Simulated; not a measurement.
# Density of states of Li₂PbSiS₄ by r²SCAN and LDA

Li₂PbSiS₄ (space group I4̄2m, No. 121), a = 6.462 Å and c = 7.733 Å. The same cell was run with r²SCAN and LDA. Each set counts from its own valence-band top. Curves are smoothed (Gaussian, σ = 0.1 eV).

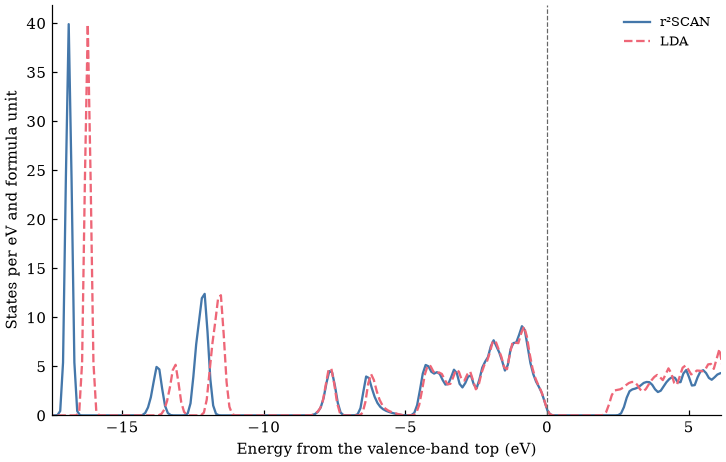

Means are taken over the group of filled bands that holds most of a shell.

```
 level  gap (eV)  mean energy of filled Pb 5d (eV)  mean energy of filled S 3p (eV)
r²SCAN      2.71                            −16.89                            −2.00
   LDA      2.17                            −16.21                            −1.96
```

The gap is 0.54 eV wider with r²SCAN. Counted from the valence-band top, the filled Pb 5d states lie at −16.21 eV on average with LDA and at −16.89 eV with r²SCAN.

Spin–orbit coupling is left out. It splits the 6p states of Pb by over 1 eV, which narrows such gaps, often by several tenths of an eV. The Pb 5d level splits in two as well.

Unless a measurement is named, the values are calculated.

Wall times of the underlying runs (SCF, bands and DOS, Li2SiPbS4, 8 atoms, k-mesh 6×6×6, dense mesh 10×10×10), all on 2 threads of AMD EPYC 7R43 (Zen 3), shared host:

| level | cutoff | wall time |
| --- | --- | --- |
| r2SCAN | 500 eV | 2 min |
| LDA | 420 eV | 2 min |
